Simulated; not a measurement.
## What other settings do to the phonons of SrC2 (I4/mmm)

Wanted: the effect of changed and faulty phonon settings on SrC2 (I4/mmm).

Calculated with an electronic-structure code; DFT LDA, scalar-relativistic, plane waves, PAW.

**1. The structure**

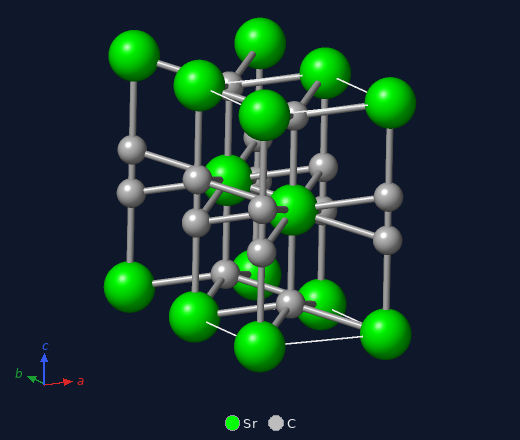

Start, viewed slightly off an axis; strontium green, carbon light grey. 1×2×1 cells are drawn. This picture shows the conventional cell, with its axes. Some periodic images of atoms are drawn too.

**2. Zone-centre response**

The cell comes from relaxations at this level that are not shown. The zone centre comes first: it holds the modes that light can see, as far as symmetry allows. The response to a homogeneous field gives the Born charges and the dielectric tensor, and its change with displacement the Raman tensors.

Input file input.yaml:

```yaml
crystal:
  lattice:
    - [-1.9957096244, 1.9957096244, 3.3421580975]
    - [1.9957096244, -1.9957096244, 3.3421580975]
    - [1.9957096244, 1.9957096244, -3.3421580975]
  atoms:
    - { symbol: Sr, position: [0.0, 0.0, 0.0] }
    - { symbol: C, position: [0.4063730015, 0.4063730015, 0.0] }
    - { symbol: C, position: [0.5936269985, 0.5936269985, 0.0] }
kpoints:
  mp_grid: { grid: [12, 12, 12] }
hamiltonian:
  xc: lda
scf:
  occupations: { method: fixed }
output:
  eigenvalues: true
phonons:
  method: dfpt
  dielectric: true
  rigid_motions: translations
  raman: true
```

Started as:

```console
> dft run input.yaml --threads 4 --pin off --max-ram 7168MiB --backend cpu --events-out ev --progress --plain --runs-dir out
```

Numbers of over 12 decimals in the logs are rounded to 6 here.

The program printed:

```text
Engine: dft, aarch64-unknown-linux-gnu
Pseudopotentials: kind: paw
Pseudopotential: Sr, paw, valence charge 10, recommended cutoff 420 eV (normal), Sr.paw
Pseudopotential: C, paw, valence charge 4, recommended cutoff 420 eV (normal), C.paw
Functional definition: SPW92
  exchange = slater_x
  correlation = pw_c
Crystal: 3 atoms, lattice volume = 53.245 Å³
Basis set: ecut = 420 eV, 1039 PW (Γ), exchange–correlation on 60×60×60 points (8 copies of the dense FFT grid, shifted against one another)
Bands: 13, of which v1, the nominal top of the filled ones, is band 9 counted from 1 (8 counted from 0)
Symmetry: 16 space group operations
k-points: 476 of 1728 (irreducible under 2 space group operations, time reversal used)
Non-local potential: Sr, projectors of the file, l = 0: 3, l = 1: 2, l = 2: 2
Non-local potential: C, projectors of the file, l = 0: 2, l = 1: 2, l = 2: 1
PAW form: soft (Blöchl's): semilocal exchange-correlation on the pseudo side does not see the compensation charge
PAW frozen core: Sr, regenerated for the run's functional, and the local potential with it (the file was generated under x = pbe(κ = 0.804, μ = 0.219515), c = pbe(β = 0.066725))
PAW frozen core: C, regenerated for the run's functional, and the local potential with it (the file was generated under x = pbe(κ = 0.804, μ = 0.219515), c = pbe(β = 0.066725))
PAW one-centre angular grid: Sr, 110 points (default); XC on 64 Gauss nodes
PAW one-centre angular grid: C, 110 points (default); XC on 64 Gauss nodes
Initial density: superposition of atomic densities (neutral atoms: chi_scale 0, normalization atom), corrected by the library's trained network
Initial wavefunctions: pseudopotential atomic-orbital guess
Functional: x = slater, c = lda
SCF iter   1: F=—  HF=-3929.949249 eV  |F-HF|=—  |Δ(HF+E_count)|=         —  Δρ=6.40e-3  dr2=1.87e-2  ethr=1.77e-3  ⟨swp⟩=5.1  Hψ=36305  notcnv=0  defer=690
preconditioner: auto → none  [insulator: Δε(μ)=1.191 eV  Ē_g=13.725 eV  n_scr=14 (ndim 8)  ℏωp=20.4 eV  f_vac=0.000  ε∞_Penn≈3.2]
SCF iter   2: F=—  HF=-3929.943019 eV  |F-HF|=—  |Δ(HF+E_count)|=   6.23e-3  Δρ=2.68e-3  dr2=1.47e-3  ethr=1.04e-4  ⟨swp⟩=2.1  Hψ=12928  notcnv=0  defer=949
SCF iter   3: F=—  HF=-3929.942521 eV  |F-HF|=—  |Δ(HF+E_count)|=   4.98e-4  Δρ=9.93e-4  dr2=2.76e-4  ethr=8.19e-6  ⟨swp⟩=2.4  Hψ=9309  notcnv=0  defer=949
SCF iter   4: F=—  HF=-3929.942420 eV  |F-HF|=—  |Δ(HF+E_count)|=   1.01e-4  Δρ=1.30e-4  dr2=9.32e-6  ethr=1.53e-6  ⟨swp⟩=2.0  Hψ=8072  notcnv=0  defer=747
SCF iter   5: F=—  HF=-3929.942418 eV  |F-HF|=—  |Δ(HF+E_count)|=   2.43e-6  Δρ=2.17e-5  dr2=2.61e-7  ethr=5.18e-8  ⟨swp⟩=2.6  Hψ=10890  notcnv=0  defer=91
SCF iter   6: F=—  HF=-3929.942418 eV  |F-HF|=—  |Δ(HF+E_count)|=   3.17e-7  Δρ=4.11e-6  dr2=4.06e-9  ethr=1.45e-9  ⟨swp⟩=2.1  Hψ=9340  notcnv=0  defer=19
SCF iter   7: F=-3929.942418 eV  HF=-3929.942418 eV  |F-HF|=2.18e-11  |Δ(HF+E_count)|=   1.55e-9  Δρ=5.16e-7  dr2=8.12e-11  ethr=1.00e-12  ⟨swp⟩=9.3  Hψ=50153  notcnv=0
SCF 1 converged in 7 iterations: F = -3929.942418 eV  dr2 = 8.12e-11
  greatest PAW one-centre occupation: 0.987 electrons in one spin orbital (limit 2), on the Sr atom at site 0 (counted from 0), in its partial waves of l = 0
NSCF: frozen V_eff on 2 k-points
DFPT response loops at Γ: preconditioner auto → none (the input reference at scf.mixing.eps_inf says where Resta's filter doesn't serve); β = 0.50; Broyden in place of MSR1
── the response to a field inside a basis, on 12×12×12 k-points: an SCF that follows is theirs, and a resumed run solves both again ──
Bands: 10, of which v1, the nominal top of the filled ones, is band 9 counted from 1 (8 counted from 0)
k-points: 159 of 1728
Initial density: handed on by an earlier stage of this run
Initial wavefunctions: pseudopotential atomic-orbital guess (no wavefunctions were taken with the density)
Eigensolver: Dense (159 Hₖ)
SCF iter   1: F=—  HF=-3929.943900 eV  |F-HF|=—  |Δ(HF+E_count)|=         —  Δρ=2.64e-4  dr2=6.44e-6  ethr=1.00e-1
preconditioner: auto → none  [insulator: Δε(μ)=1.335 eV  Ē_g=11.549 eV  n_scr=14 (ndim 8)  ℏωp=20.4 eV  f_vac=0.000  ε∞_Penn≈4.1]
SCF iter   2: F=—  HF=-3929.943901 eV  |F-HF|=—  |Δ(HF+E_count)|=   1.06e-6  Δρ=1.27e-4  dr2=1.45e-6  ethr=3.58e-8
SCF iter   3: F=—  HF=-3929.943902 eV  |F-HF|=—  |Δ(HF+E_count)|=   6.30e-7  Δρ=3.27e-5  dr2=3.79e-7  ethr=8.07e-9
SCF iter   4: F=—  HF=-3929.943902 eV  |F-HF|=—  |Δ(HF+E_count)|=   8.36e-8  Δρ=2.50e-6  dr2=1.21e-9  ethr=2.10e-9
SCF iter   5: F=-3929.943902 eV  HF=-3929.943902 eV  |F-HF|=2.73e-12  |Δ(HF+E_count)|=  1.06e-10  Δρ=1.75e-7  dr2=8.81e-12  ethr=6.73e-12
SCF 1 converged in 5 iterations: F = -3929.943902 eV  dr2 = 8.81e-12
DFPT response loops at Γ: mixed as the last ones told, above
DFPT response loops at Γ: mixed as the last ones told, above
SCF converged after 7 iterations
Free energy (F): -3929.942418 eV
Harris-Foulkes:  -3929.942418 eV  (|F-HF|=2.18e-11)
Internal energy: -3929.942418 eV  (E = F + TS)
E sigma→0 (E₀):  -3929.942418 eV
Fermi energy:    5.107367 eV
--- Per-component energies (eV) ---
  E_band       = -102.509054
  E_kinetic    = 419.847326
  E_local      = -877.858267  (includes V_loc(G=0)·N_el)
  E_nonlocal   = 264.868992
  E_hartree    = 213.206143
  E_xc         = -265.413769
  E_vxc        = -278.302302  (∫ρ·V_xc dr)
  E_paw        = -2779.848717  (= ΣΔE_a)
  E_vpaw       = -57.477085  (= ΣTr[D̂ρ^β])
  E_aug_tail   = 0.000014  (compensation charges beyond the density's cutoff)
  E_ewald      = -905.163940
  E_core_change = 0.419800  (= ΣΔE_core)
  E_smearing   = -0.000000  (= −TS)
  E_closure    = -0.000000  (closes the sum)
  Σ components = -3929.942418   (vs F -3929.942418, Δ=0.00e0)
--- Band table (eV; the first three rows and the last of 476) ---
  k-point 0: bands = [... 5 lower, 2.7291, 2.9196, 4.2023, 4.2023, 8.4347, 8.4347, 9.5300, 10.6625]
  k-point 1: bands = [... 5 lower, 2.7003, 2.8532, 4.0329, 4.1535, 8.2263, 8.7242, 9.8080, 10.9361]
  k-point 2: bands = [... 5 lower, 2.5832, 2.7063, 3.8335, 4.0482, 7.7418, 9.5128, 10.5728, 11.4016]
  k-point 475: bands = [... 5 lower, 1.4843, 3.8239, 3.8239, 5.0781, 8.2331, 11.3468, 11.9908, 11.9908]
--- Phonons (Γ-DFPT): 4 representative perturbations + reference, on 476 of 1728 k-points (Σ response iterations 12) ---
  k mesh reduced under 2 symmetry operations, with k and −k counted as one. Each operation leaves every solved perturbation unchanged. A smaller set is not considered because the run solves the response to a homogeneous field
  ASR residual: 6.536e-4 → 0.000e0 eV/Å²; symmetrization residual: 1.620e-6 eV/Å²
  ASR residual per site (eV/Å²): 6.54e-4 1.14e-4 1.14e-4
  Γ frequencies (cm⁻¹): 0.00 0.00 0.00 206.76 206.76 244.94 244.94 253.70 1891.61
  ε∞ (high-frequency dielectric tensor):
        3.556766     0.000000     0.000000
        0.000000     3.556766     0.000000
        0.000000     0.000000     4.325345
  ε⁰ (static dielectric tensor: ions relaxed, cell fixed):
       10.367297     0.000000     0.000000
        0.000000    10.367297    -0.000000
        0.000000    -0.000000     7.850555
  ε⁰ − ε∞ (ionic part):
        6.810532     0.000000    -0.000000
        0.000000     6.810532    -0.000000
       -0.000000    -0.000000     3.525210
  softest optical mode at Γ: 206.76 cm⁻¹; the repairs (sum rule, projections) moved no ω² at Γ by more than (1.70 cm⁻¹)²
  Born effective charges Z* (e; rows j = field, columns β = displacement):
    site 0:
         2.43710    0.00000    0.00000
         0.00000    2.43710    0.00000
        -0.00000   -0.00000    2.15145
    site 1:
        -1.21855   -0.00000    0.00000
        -0.00000   -1.21855   -0.00000
        -0.00000    0.00000   -1.07572
    site 2:
        -1.21855    0.00000   -0.00000
         0.00000   -1.21855   -0.00000
         0.00000    0.00000   -1.07572
  Z* charge neutrality: 7.193e-4 e pre-enforcement
  solved inside a basis spanned on kpoints, on 12×12×12 k-points: ε∞ is read to err by 1.1e-2, Z* by 1.1e-2 e (field_mesh: kpoints solves on kpoints); Z* is corrected for what the basis lacks
  Raman tensors (in the event stream and the table raman_tensors.tsv): an entry may err by 9.6e-3 Å², one of the second-order susceptibility by 2.0e-19 pm/V (basis, points and sum rule); their sum over the sites missed zero by 1.554e-15 Å² ahead of its enforcement
  optical modes at Γ without the LO–TO term, one row a degenerate level:
      ω (cm⁻¹)  modes    IR ((D/Å)²/amu)  static Raman (Å⁴/amu)  depolarisation
        206.76      2            14.5363                 0.0000               —
        244.94      2             0.0000                43.0346           0.750
        253.70      1             5.6642                 0.0000               —
       1891.61      1             0.0000              2457.4249           0.134
  optical modes at Γ + LO–TO along q̂ = [1.0000, 0.0000, 0.0000]:
      ω (cm⁻¹)  modes    IR ((D/Å)²/amu)  static Raman (Å⁴/amu)  depolarisation
        206.76      1             7.2682                 0.0000               —
        244.94      2             0.0000                43.0346           0.750
        253.70      1             5.6642                 0.0000               —
        352.99      1             7.2682                 0.0000               —
       1891.61      1             0.0000              2457.4249           0.134
  optical modes at Γ + LO–TO along q̂ = [0.0000, 1.0000, 0.0000]:
      ω (cm⁻¹)  modes    IR ((D/Å)²/amu)  static Raman (Å⁴/amu)  depolarisation
        206.76      1             7.2682                 0.0000               —
        244.94      2             0.0000                43.0346           0.750
        253.70      1             5.6642                 0.0000               —
        352.99      1             7.2682                 0.0000               —
       1891.61      1             0.0000              2457.4249           0.134
  optical modes at Γ + LO–TO along q̂ = [0.0000, 0.0000, 1.0000]:
      ω (cm⁻¹)  modes    IR ((D/Å)²/amu)  static Raman (Å⁴/amu)  depolarisation
        206.76      2            14.5363                 0.0000               —
        244.94      2             0.0000                43.0346           0.750
        341.79      1             5.6642                 0.0000               —
       1891.61      1             0.0000              2457.4249           0.134
```

It took 2.4 min on 4 threads of Arm Neoverse V1, shared host; peak memory 1.5 GiB.

This step gave:

```yaml
gap_on_the_k_mesh: 1.276 eV
volume_per_atom: 17.75 Å³
sum_rule_residual_before_enforcement: 6.54e-4 eV/Å²
miss_of_the_charge_sum_rule: 7.19e-4 e
estimated_error_of_the_dielectric_tensor: 0.01100
estimated_error_of_the_born_charges: 0.01091 e
point_group: 4/mmm
highest_optical_mode_at_the_zone_centre_no_lo_to_term: 1892 cm⁻¹
lowest_optical_zone_centre_mode: 206.8 cm⁻¹
mean_high_frequency_dielectric_constant: 3.813
largest_born_charge_third_of_the_trace: 2.342 e
mean_static_dielectric_constant: 9.528
top_of_the_zone_centre_spectrum_with_the_field: 1892 cm⁻¹
```

Without the LO-TO term. Patterns of degenerate modes are one choice out of their space. Modes at Γ, with each element's share of the kinetic energy:

```csv
mode,frequency (cm⁻¹),symmetry,Sr %,C %
1,0.0,acoustic,78,22
2,0.0,acoustic,78,22
3,0.0,acoustic,78,22
4,206.8,Eu,22,78
5,206.8,Eu,22,78
6,244.9,Eg,0,100
7,244.9,Eg,0,100
8,253.7,A2u,22,78
9,1891.6,A1g,0,100
```

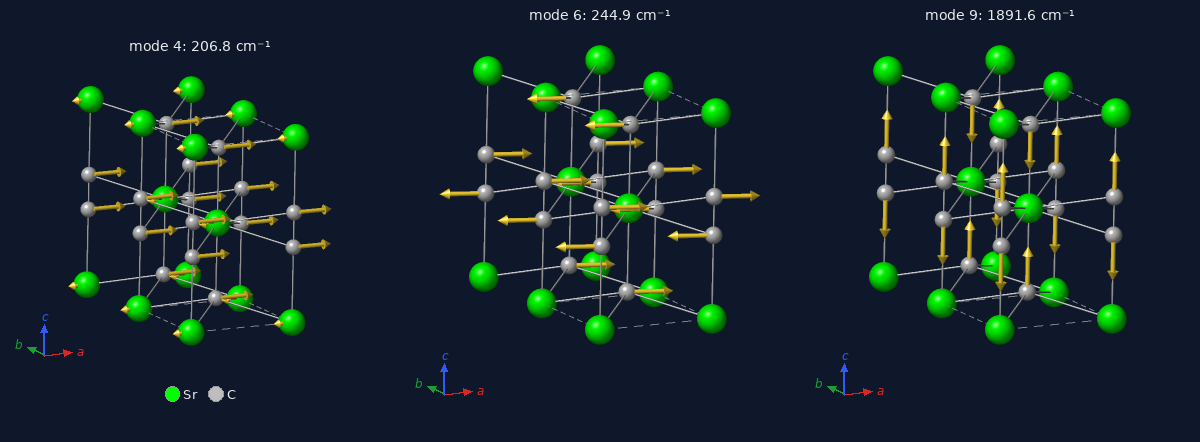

Displacement patterns of modes 4, 6 and 9 at Γ; arrows are exaggerated. 1×2×1 conventional cells are drawn. Some periodic images of atoms are drawn too.

Before it was imposed, the acoustic sum rule was missed by 6.5e-4 eV/Å² and the charge sum rule by 7.2e-4 e. Small misses are needed for a sound result but don't prove that mesh and cutoff are converged. The lowest optical mode is real, 207 cm⁻¹.

**3. Phonons on a q mesh**

Stability and thermal properties need the whole zone. Linear response on a 2×2×2 q mesh gives force constants as far as a supercell of that size would, and the tensors from the zone-centre run are typed in so that the long-range dipole term is interpolated apart.

input.yaml, the sections that differ from step 2:

```yaml
phonons:
  method: dfpt
  qmesh: [2, 2, 2]
  temperatures: { t_max: 1000, t_step: 50 }
  qpath:
    path:
      - [[0.0, 0.0, 0.0], [0.0, 0.0, 0.5], [0.25, 0.25, 0.25], [0.0, 0.5, 0.0], [0.0, 0.0, 0.0], [0.5, 0.5, -0.5], [0.33914166, 0.66085834, -0.33914166]]
      - [[-0.33914166, 0.33914166, 0.33914166], [0.0, 0.0, 0.0]]
      - [[0.0, 0.0, 0.5], [-0.17828333, 0.17828333, 0.5]]
      - [[0.5, 0.5, -0.17828333], [0.5, 0.5, -0.5]]
    npoints: 10
  non_analytic_term:
    high_frequency_dielectric_tensor: [[3.5568, 0.0, 0.0], [0.0, 3.5568, 0.0], [0.0, 0.0, 4.3253]]
    born_effective_charges:
      - { species: Sr, tensor: [[2.4371, 0.0, 0.0], [0.0, 2.4371, 0.0], [0.0, 0.0, 2.1514]] }
      - { species: C, tensor: [[-1.2185, 0.0, 0.0], [0.0, -1.2185, 0.0], [0.0, 0.0, -1.0757]] }
      - { species: C, tensor: [[-1.2185, 0.0, 0.0], [0.0, -1.2185, 0.0], [0.0, 0.0, -1.0757]] }
    source: "zone-centre run at this cell"
# crystal, kpoints, hamiltonian, scf, output: as in step 2
```

The program printed:

```text
Warning: phonons: the dynamical matrix that this run interpolates holds no multipole term above the dipole-dipole one, and a site of this crystal is no centre of inversion, so its interpolated transverse optical and acoustic branches and sound speeds can stay off near Gamma, and the density of states and the thermodynamics with them. What a run solves at a wave vector of phonons.qpoints, Gamma apart, where the deck admits one, is free of this, and under fd what a larger phonons.supercell samples
[...]
Crystal: 3 atoms, lattice volume = 53.245 Å³
Basis set: ecut = 420 eV, 1039 PW (Γ), exchange–correlation on 60×60×60 points (8 copies of the dense FFT grid, shifted against one another)
Bands: 13, of which v1, the nominal top of the filled ones, is band 9 counted from 1 (8 counted from 0)
Symmetry: 16 space group operations
k-points: 163 of 1728
[...]
SCF iter   1: F=—  HF=-3929.949248 eV  |F-HF|=—  |Δ(HF+E_count)|=         —  Δρ=6.39e-3  dr2=1.85e-2  ethr=1.77e-3  ⟨swp⟩=5.1  Hψ=12413  notcnv=0  defer=239
[...]
SCF iter   9: F=-3929.942418 eV  HF=-3929.942418 eV  |F-HF|=2.73e-12  |Δ(HF+E_count)|=  9.09e-13  Δρ=3.86e-8  dr2=1.19e-12  ethr=1.00e-12  ⟨swp⟩=6.2  Hψ=8916  notcnv=0
SCF 1 converged in 9 iterations: F = -3929.942418 eV  dr2 = 1.19e-12
[...]
NSCF: frozen V_eff on 163 k-points
[...]
DFPT response loops at q = (0, 0, 0) (fractional): preconditioner auto → none (the input reference at scf.mixing.eps_inf says where Resta's filter doesn't serve); β = 0.50; Broyden in place of MSR1
[...]
SCF converged after 9 iterations
Free energy (F): -3929.942418 eV
[...]
Internal energy: -3929.942418 eV  (E = F + TS)
E sigma→0 (E₀):  -3929.942418 eV
Fermi energy:    5.107370 eV
[...]
--- Band table (eV; the first three rows and the last of 163) ---
  k-point 0: bands = [... 5 lower, 2.7291, 2.9196, 4.2023, 4.2023, 8.4347, 8.4347, 9.5300, 10.6625]
  k-point 1: bands = [... 5 lower, 2.7003, 2.8532, 4.0329, 4.1535, 8.2263, 8.7242, 9.8080, 10.9361]
  k-point 2: bands = [... 5 lower, 2.5832, 2.7063, 3.8335, 4.0482, 7.7418, 9.5128, 10.5728, 11.4016]
  k-point 162: bands = [... 5 lower, 1.4843, 3.8239, 3.8239, 5.0781, 8.2331, 11.3468, 11.9908, 11.9908]
--- Phonons (Γ-DFPT): 4 representative perturbations + reference (Σ response iterations 12) ---
  ASR residual: 3.703e-5 → 0.000e0 eV/Å²; symmetrization residual: 8.783e-7 eV/Å²
  ASR residual per site (eV/Å²): 3.70e-5 3.12e-5 3.12e-5
  Γ frequencies (cm⁻¹): 0.00 0.00 0.00 206.76 206.76 244.94 244.94 253.70 1891.61
--- Phonons (arbitrary-q DFPT): 4 irreducible q on the 2×2×2 mesh ---
  q = [0.0000, 0.0000, 0.0000] (star 1, of the zone-centre solve; hermiticity 2.19e-8, symmetrization 2.09e-16): -0.00 -0.00 0.00 206.76 206.76 244.94 244.94 253.70 1891.61
  q = [0.0000, 0.0000, -0.5000] (star 2, 4 solved perturbations in 1512 linear systems a pass and spin channel, the states on 476 of 1728 k-point pairs; hermiticity 3.13e-8, symmetrization 8.15e-15): -130.44 60.14 103.47 134.32 219.41 256.80 283.33 291.31 1894.24
  q = [0.0000, -0.5000, 0.0000] (star 4, 6 solved perturbations on 476 of 1728 k-point pairs; hermiticity 2.81e-8, symmetrization 3.22e-15): 96.82 103.27 135.90 161.92 234.75 244.68 244.82 311.75 1892.75
[...]
sum rule: each row above includes the acoustic sum rule's correction from the zone centre's row sums; it moved no ω² by more than (0.84 cm⁻¹)²
  mesh force constants: q→R imaginary residual 1.49e-18; ASR residual 3.703e-5 → 0.000e0 eV/Å²; symmetrization residual 2.842e-14 eV/Å²
  interpolated dispersion: 95 rows × 9 modes
  density of states and harmonic sums: on the 18×18×22 q-mesh, interpolated from the force constants of a 2×2×2 supercell (with the dipole–dipole term of supplied tensors)
  largest difference from the sums on the solved wave vectors: F 3.61e-2 eV, S 5.34e-5 and C_V 1.71e-5 eV/K
  zero-point energy: 0.204792 eV/cell   skipped modes (ω ≤ 0): 834, of them read as no rigid motion or as one in doubt: 831 (4.254e-1 modes/cell left out, lowest -130.44 cm⁻¹)   left out of the sums: 4.73e-2 of the cell's modes: C_V's classical limit lies that fraction below 3 k_B per atom; for a crystal, a wire or a layer, F and S can be off by more, and a phonons.interpolated_qmesh denser along its periods is the remedy for the sampling
```

It took 86 s on 4 threads; peak memory 1 GiB; 5.6 min of CPU time.

This step gave:

```
sum-rule residual before enforcement                    : 3.70e-5 eV/Å²
lowest frequency on the path                            : -130.4 cm⁻¹
highest frequency on the path or at a solved wavevector : 1898 cm⁻¹
lowest mode on the q mesh (acoustic modes at Γ apart)   : -130.4 cm⁻¹
```

Frequencies (cm⁻¹) solved at each irreducible wavevector; negative means imaginary. Frequencies by wavevector, by row:

```csv
q in reciprocal lattice units,star,mode 1,mode 2,mode 3,mode 4,mode 5,mode 6,mode 7,mode 8,mode 9
0 0 0,1,0,0,0,206.8,206.8,244.9,244.9,253.7,1892
0 0 -0.5,2,-130.4,60.1,103.5,134.3,219.4,256.8,283.3,291.3,1894
0 -0.5 0,4,96.8,103.3,135.9,161.9,234.8,244.7,244.8,311.8,1893
-0.5 -0.5 -0.5,1,31,31,72,72,119.8,249,249,261.3,1898
```

Symmetry leaves 4 wavevectors to solve. The lowest mode among them, the acoustic zeros apart, lies at q = (0, 0, -0.5) and is imaginary, 130.4i cm⁻¹, so the energy falls along it.

(Continued in part 2 of 3.)

[Logs are printed without paths, hosts, clocks, repeated set-up lines and the standing remarks that a program may print on its own settings, such as how far it seeks lower states.]

[Hosts, paths, dates, database ids (printed as entryN), source tags and the programs' standing remarks are cut or masked in the printed files.]
